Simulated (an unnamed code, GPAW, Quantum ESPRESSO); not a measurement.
# Simulated XPS, UPS and emission spectra of NaH, part 6 of 8

Aim: the valence spectrum of NaH from He I to hard X-rays, and which orbitals make each feature.

unnamed code, Quantum ESPRESSO 7.5 and GPAW 26.7.0; DFT, LDA, plane-wave PAW, default files, scalar-relativistic (the session's first sound run).

So far. Step 4 (Quantum ESPRESSO: self-consistent run): At this level the gap is 3.37 eV on the k-mesh of the self-consistent run, which can miss the band edges. Step 7 (Quantum ESPRESSO: bands): The path shows an indirect gap of 3.36 eV (valence top at W, conduction bottom at L). The least direct gap is 4.26 eV.

## (8) The same cell in GPAW

This step: DFT, LDA, PAW datasets of GPAW, plane waves, scalar-relativistic (GPAW 26.7.0).

GPAW, with its own PAW datasets and plane waves, is a further check on the main run's cell.

File run.py:

```python
import json
import numpy as np
from ase import Atoms
from ase.parallel import paropen
from gpaw import GPAW, PW, FermiDirac, Mixer, MixerDif, setup_paths

atoms = Atoms(['Na', 'H'],
              cell=[[0.0, 2.44, 2.44], [2.44, 0.0, 2.44], [2.44, 2.44, 0.0]],
              scaled_positions=[[0.0, 0.0, 0.0], [0.5, 0.5, 0.5]],
              pbc=(True, True, True))
params = dict(mode=PW(500),
              xc='LDA',
              kpts={'size': (14, 14, 14), 'gamma': True},
              occupations=FermiDirac(0.05),
              nbands=-8,
              maxiter=200,
              txt='gs.txt')
atoms.calc = calc = GPAW(**params)
atoms.get_potential_energy()
ef = calc.get_fermi_level()
nk, ns = len(calc.get_ibz_k_points()), calc.get_number_of_spins()
out = dict(free=atoms.get_potential_energy(force_consistent=True), ef=ef, nel=calc.get_number_of_electrons(), cell=atoms.cell[:], frac=atoms.get_scaled_positions(wrap=False),
           eig=[[calc.get_eigenvalues(k, s) for k in range(nk)] for s in range(ns)], forces=atoms.get_forces(apply_constraint=False))
dense = calc.fixed_density(kpts={'size': (20, 20, 20), 'gamma': True}, txt='dos.txt')
out['eig_dense'] = [[dense.get_eigenvalues(k, s) for k in range(len(dense.get_ibz_k_points()))] for s in range(ns)]
dos = dense.dos(shift_fermi_level=False)
e = ef + np.arange(-30, 12, 0.05)
out['e'], out['dos'] = e - ef, dos.raw_dos(e, width=0.1)
kpts = [[0.0, 0.0, 0.0], [0.033333, 0.0, 0.033333], [0.066667, 0.0, 0.066667], [0.1, 0.0, 0.1], ..., [0.5, 0.0, 0.5]]  # list cut here
bands = calc.fixed_density(kpts=kpts, symmetry='off', txt='bands.txt', convergence={'bands': -2})
out['band_e'] = [[bands.get_eigenvalues(k, s) for k in range(len(kpts))] for s in range(ns)]
with paropen('out.json', 'w') as f:
    json.dump(out, f, default=lambda a: a.tolist())
```

Run with:

```
> OMP_NUM_THREADS=1 mpirun -n 4 gpaw python run.py > run.log
```

Numbers of over 12 decimals in the logs are rounded to 6 here.

Output:

```text
__  _  _
 | _ |_)|_||  |
 |__||  | ||/\| - 26.7.0

units:  Angstrom and eV
cores:  4
OpenMP: True

Versions:

Paths:

Git-hashes:

OMP_NUM_THREADS: 1

Environment variables:
  GPAW_CPUPY:          False
  GPAW_DEBUG:          False
  GPAW_MPI_BACKEND:    cgpaw
  GPAW_MPI_OPTIONS:    None
  GPAW_NO_C_EXTENSION: False
  GPAW_NO_GPU_MPI:     False
  GPAW_TRACE:          False
  GPAW_USE_GPUS:       False

Input parameters:
  mode=PW(ecut=500.0),
  kpts=MonkhorstPack(size=(14, 14, 14), gamma=True),
  maxiter=200,
  nbands=-8,
  occupations=Occupations(name='fermi-dirac', width=0.05, fixmagmom=False),
  xc=XC(name='LDA')

Diagonalizing LCAO Hamiltonian
Converting LCAO to pw mode

               H

       Na

Atoms  # Å, Bohr magnetons
|   | symbol |        x |        y |        z |    initial magnetic moments |
|---|--------|----------|----------|----------|-----------------------------|
| 0 |     Na | 0.000000 | 0.000000 | 0.000000 | ( 0.0000,  0.0000,  0.0000) |
| 1 |      H | 2.440000 | 2.440000 | 2.440000 | ( 0.0000,  0.0000,  0.0000) |

Unit cell  # Å
| periodic |        x |        y |        z |  lengths |    angles |
|----------|----------|----------|----------|----------|-----------|
|      yes | 0.000000 | 2.440000 | 2.440000 | 3.450681 | 60.000000 |
|      yes | 2.440000 | 0.000000 | 2.440000 | 3.450681 | 60.000000 |
|      yes | 2.440000 | 2.440000 | 0.000000 | 3.450681 | 60.000000 |

Number of symmetries: 48
Symmetry operations  # r_c * U_cc + t_c -> r_c
|    | kind |            matrix            |
|----|------|------------------------------|
|  0 |  σ   |  1, 0, 0,  1, 0,-1,  1,-1, 0 |
|  1 |  C2  |  1, 0, 0,  1,-1, 0,  1, 0,-1 |
|  2 |  E   |  1, 0, 0,  0, 1, 0,  0, 0, 1 |
|  3 |  σ   |  1, 0, 0,  0, 0, 1,  0, 1, 0 |
|  4 |  C4  |  1, 0,-1,  1, 0, 0,  1,-1, 0 |
|  5 |  S6  |  1, 0,-1,  1,-1, 0,  1, 0, 0 |
|  6 |  σ   |  1, 0,-1,  0, 1,-1,  0, 0,-1 |
|  7 |  C3  |  1, 0,-1,  0, 0,-1,  0, 1,-1 |
|  8 |  S6  |  1,-1, 0,  1, 0, 0,  1, 0,-1 |
|  9 |  C4  |  1,-1, 0,  1, 0,-1,  1, 0, 0 |
| 10 |  C3  |  1,-1, 0,  0,-1, 1,  0,-1, 0 |
| 11 |  σ   |  1,-1, 0,  0,-1, 0,  0,-1, 1 |
| 12 |  σ   |  0, 1, 0,  1, 0, 0,  0, 0, 1 |
| 13 |  C4  |  0, 1, 0,  0, 1,-1, -1, 1, 0 |
| 14 |  C3  |  0, 1, 0,  0, 0, 1,  1, 0, 0 |
| 15 |  S6  |  0, 1, 0, -1, 1, 0,  0, 1,-1 |
| 16 |  C2  |  0, 1,-1,  1, 0,-1,  0, 0,-1 |
| 17 |  σ   |  0, 1,-1,  0, 1, 0, -1, 1, 0 |
| 18 |  S4  |  0, 1,-1,  0, 0,-1,  1, 0,-1 |
| 19 |  C4  |  0, 1,-1, -1, 1, 0,  0, 1, 0 |
| 20 |  C3  |  0, 0, 1,  1, 0, 0,  0, 1, 0 |
| 21 |  σ   |  0, 0, 1,  0, 1, 0,  1, 0, 0 |
| 22 |  S6  |  0, 0, 1,  0,-1, 1, -1, 0, 1 |
| 23 |  C4  |  0, 0, 1, -1, 0, 1,  0,-1, 1 |
| 24 |  S4  |  0, 0,-1,  1, 0,-1,  0, 1,-1 |
| 25 |  C3  |  0, 0,-1,  0, 1,-1,  1, 0,-1 |
| 26 |  C2  |  0, 0,-1,  0,-1, 0, -1, 0, 0 |
| 27 |  S6  |  0, 0,-1, -1, 0, 0,  0,-1, 0 |
| 28 |  S4  |  0,-1, 1,  1,-1, 0,  0,-1, 0 |
| 29 |  C4  |  0,-1, 1,  0, 0, 1, -1, 0, 1 |
| 30 |  C2  |  0,-1, 1,  0,-1, 0,  1,-1, 0 |
| 31 |  σ   |  0,-1, 1, -1, 0, 1,  0, 0, 1 |
| 32 |  C3  |  0,-1, 0,  1,-1, 0,  0,-1, 1 |
| 33 |  S6  |  0,-1, 0,  0, 0,-1, -1, 0, 0 |
| 34 |  S4  |  0,-1, 0,  0,-1, 1,  1,-1, 0 |
| 35 |  C2  |  0,-1, 0, -1, 0, 0,  0, 0,-1 |
| 36 |  C2  | -1, 1, 0,  0, 1, 0,  0, 1,-1 |
| 37 |  S6  | -1, 1, 0,  0, 1,-1,  0, 1, 0 |
| 38 |  S4  | -1, 1, 0, -1, 0, 1, -1, 0, 0 |
| 39 |  C3  | -1, 1, 0, -1, 0, 0, -1, 0, 1 |
| 40 |  S6  | -1, 0, 1,  0, 0, 1,  0,-1, 1 |
| 41 |  C2  | -1, 0, 1,  0,-1, 1,  0, 0, 1 |
| 42 |  C3  | -1, 0, 1, -1, 1, 0, -1, 0, 0 |
| 43 |  S4  | -1, 0, 1, -1, 0, 0, -1, 1, 0 |
| 44 |  C2  | -1, 0, 0,  0, 0,-1,  0,-1, 0 |
| 45 |  i   | -1, 0, 0,  0,-1, 0,  0, 0,-1 |
| 46 |  σ   | -1, 0, 0, -1, 1, 0, -1, 0, 1 |
| 47 |  C2  | -1, 0, 0, -1, 0, 1, -1, 1, 0 |

BZ-sampling:
  Number of BZ points: 2744
  Number of IBZ points: 104

  Monkhorst-Pack size: [14, 14, 14]
  Monkhorst-Pack shift: [0.035714, 0.035714, 0.035714]

K-points  # in reciprocal-cell coordinates
|     |                                coordinates |     weight |
|-----|--------------------------------------------|------------|
|   0 | (  0.00000000,   0.00000000,   0.00000000) | 0.00036443 |
|   1 | (  0.07142857,   0.07142857,   0.00000000) | 0.00218659 |
|   2 | (  0.07142857,   0.07142857,   0.07142857) | 0.00291545 |
|   3 | (  0.14285714,   0.07142857,   0.07142857) | 0.00437318 |
|   4 | (  0.14285714,   0.14285714,   0.00000000) | 0.00218659 |
|   5 | (  0.14285714,   0.14285714,   0.07142857) | 0.00874636 |
|   6 | (  0.14285714,   0.14285714,   0.14285714) | 0.00291545 |
|   7 | (  0.21428571,   0.14285714,   0.07142857) | 0.00874636 |
|   8 | (  0.21428571,   0.14285714,   0.14285714) | 0.00874636 |
|   9 | (  0.21428571,   0.21428571,   0.00000000) | 0.00218659 |
| ... |                                            |            |
| 103 | (  0.50000000,   0.50000000,   0.50000000) | 0.00145773 |

Plane wave coefficients: 754
Cutoff: 500.0 eV

Spin-components: 1 (collinear spins)
Bands:           12
Projectors:      8
Spin-degeneracy: 2
Datatype:        complex128

  Storage: CPU
  Wave functions: 14_476_800 bytes (3_619_200 per core)
  Projectors: 22_921_600 bytes (5_730_400 per core)

Parallelization:
  kpt:    4
  domain: 1
  band:   1

Density:
  Valence electrons: 8.0
  Components: 1
  Grid points: [18 18 18]
  Charge: 0.0  # |e|

Potential:
  Grid points: [18 18 18]

species:
  Na:
    name:    Sodium
    Z:       11.0
    valence: 7
    core:    4
    charge:  0.0  # [|e|]
    file:    Na.LDA.gz
    compensation charges:
      type: gauss
      rc: 0.37  # [Å]
      lmax: 2
    cutoffs:
      filter: 2.17  # [Å]
      core: 2.59  # [Å]
    projectors
    | kind |    occ | energy [eV] | rcut [Å] |
    |------|--------|-------------|----------|
    |   3s |  1.000 |      -2.819 |    1.201 |
    |   2p |  6.000 |     -28.826 |    1.217 |
    |   3p |  0.000 |      -0.774 |    1.217 |
    |    s |        |      24.392 |    1.201 |
    |    d |        |       0.000 |    1.238 |

    Using partial waves for Na as LCAO basis

  H:
    name:    Hydrogen
    Z:       1.0
    valence: 1
    core:    0
    charge:  0.0  # [|e|]
    file:    H.LDA.gz
    compensation charges:
      type: gauss
      rc: 0.15  # [Å]
      lmax: 2
    cutoffs:
      filter: 0.85  # [Å]
      core: 0.53  # [Å]
    projectors
    | kind |    occ | energy [eV] | rcut [Å] |
    |------|--------|-------------|----------|
    |   1s |  1.000 |      -6.353 |    0.476 |
    |    s |        |      20.858 |    0.476 |
    |    p |        |       0.000 |    0.476 |

    Using partial waves for H as LCAO basis

Reference energy: -4410.837503  # eV

eigensolver:
  PPCG
  Converge bands: occupied
  niter=2

density mixing:
  MSR1-Mixer
  Pratt-step length: 0.05
  Maximum mixing coefficient: 0.75
  Old densities: 10
  SVD Regularization: 0.005
  Good broyden scale: 1.0
  Trust region scale: 1.0
  Backstep threshold: 4.0
  History deletion threshold: 6.0
  Fourier metric: weight=20.0, sigma=0.015

occupation numbers:
  Fermi-Dirac:
    width: 0.0500  # eV

poisson solver:
  ecut: 4000.0  # eV

xc functional:
  name: None

convergence criteria:
- Maximum [total energy] change in last 3 cyles: 0.0005 eV / valence electron
- Maximum integral of absolute [dens]ity change: 0.0001 electrons / valence electron
- Maximum integral of absolute [eigenst]ate change: 4e-08 eV^2 / valence electron
maximum number of iterations: 200

SCF iterations
|iter     |      energy | eigst |  dens |
|---------|-------------|-------|-------|
|iter:   1|   -5.754086 | -0.61 |       |
|iter:   2|   -5.699683 | -3.62 | -1.01 |
|iter:   3|   -5.391476 | -2.83 | -1.04 |
|iter:   4|   -5.387328 | -4.21 | -1.76 |
|iter:   5|   -5.387510 | -5.08 | -2.26 |
|iter:   6|   -5.387508c| -7.01 | -3.39 |
|iter:   7|   -5.387508c| -8.98c| -4.31c|

Converged in 7 steps
Energy contributions relative to reference atoms: (reference = -4410.837503)

Energy contributions:
  Kinetic:           4.169414
  Coulomb:          -4.449639
  Zero:             -0.043113
  External:          0.000000
  Xc:               -5.064169
  Entropy:          -0.000000
  Spinorbit:         0.000000
  ----------------------------
  Free energy:      -5.387508
  Extrapolated:     -5.387508

dipole moment: (-4.597724, -4.597724, -4.597724)  # |e|*Ang

Fermi level: -0.140
Eigenvalues  # (at kpt = [0.000, 0.000, 0.000])
| band index |      eig [eV] | occ [0-2] |
|------------|---------------|-----------|
|          0 |       -23.589 |     2.000 |
|          1 |       -23.589 |     2.000 |
|          2 |       -23.589 |     2.000 |
|          3 |        -5.045 |     2.000 |
|          4 |         8.788 |     0.000 |
|          5 |        13.644 |     0.000 |
|          6 |        13.644 |     0.000 |
|          7 |        13.644 |     0.000 |
|          8 |        14.596 |     0.000 |
|          9 |        14.596 |     0.000 |
|         10 |        14.596 |     0.000 |
|         11 |        15.528 |     0.000 |

Gap: 3.375 eV
Transition (v -> c):
  (s=0, k=73, n=3, [0.50, 0.29, -0.21]) -> (s=0, k=103, n=4, [0.50, 0.50, 0.50])
Direct/indirect transitions are different
Direct gap: 4.262 eV
Transition at: (s=0, k=103, n=3, [0.50, 0.50, 0.50])

Forces  # eV/Ang
|        x |        y |       z |
|----------|----------|---------|
|  0.00000 | -0.00000 | 0.00000 |  # Na   0
| -0.00000 |  0.00000 | 0.00000 |  # H    1

  Forces:  0.025  #

Max RSS: 211.461  # MiB
```

This step gave:

| Property | Result |
| --- | --- |
| free energy | -5.388 eV |
| Fermi energy | -0.1397 eV |
| gap on the path | 3.365 eV |
| least direct gap on the path | 4.262 eV |
| valence top on path | 0 eV |
| gap from the DOS mesh | 3.365 eV |

Electronic bands along the path, in eV, zero at the valence-band maximum; v1 is the highest filled band, c1 the lowest empty one:

```
    point     v1     c1     c2
        Γ  -3.70  10.13  14.99
        X  -0.19   4.25   9.57
        U  -0.12   4.93   5.91
jump to K  -0.12   4.93   5.91
        Γ  -3.70  10.13  14.99
        L  -0.90   3.37  10.39
        W   0.00   5.62   5.62
        X  -0.19   4.25   9.57
```

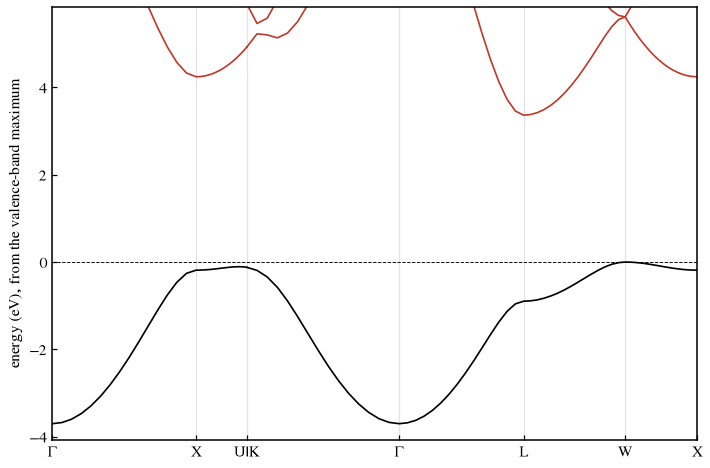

Electronic bands along the path; lines of filled and empty bands in two colours.

The DOS has structure finer than the step of the table below, so its rows give means over 2.5 eV, whole bins alone (the curve runs from -23.6 to 7.9 eV). Peaks (eV: height): -22.30: 31.4.

DOS against E, zero at the valence-band maximum; means over each step:

```
E (eV)  DOS (states/eV/cell)
  -5.0                3.6e-4
  -2.5                 0.300
   0.0                 0.500
   2.5                0.0258
   5.0                 0.706
```

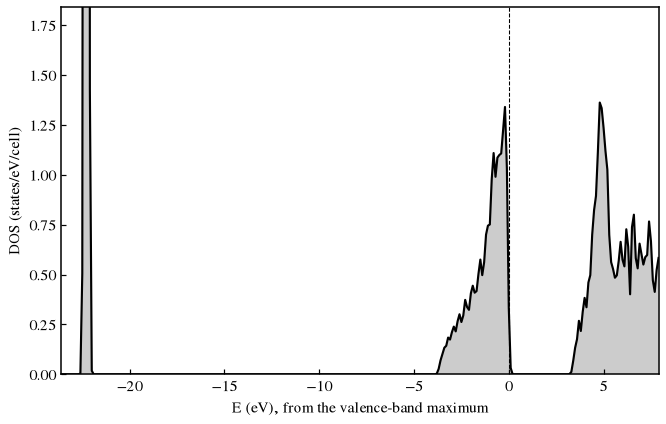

DOS against E. The peaks of deep states run off the scale.

(Part 6 of 8 ends here.)

[Logs are printed without paths, hosts, clocks, repeated set-up lines and the standing remarks that a program may print on its own settings, such as how far it seeks lower states.]

[Hosts, paths, dates, database ids (printed as entryN), source tags and the programs' standing remarks are cut or masked in the printed files.]

[Maps of the electrostatic potential energy from the unnamed code leave out the sawtooth potential of an applied field or a dipole correction, so their vacuum need not be flat; work functions include it.]

[Peak lists hold at most the 14 tallest peaks of each spectrum; further lines can be left out.]
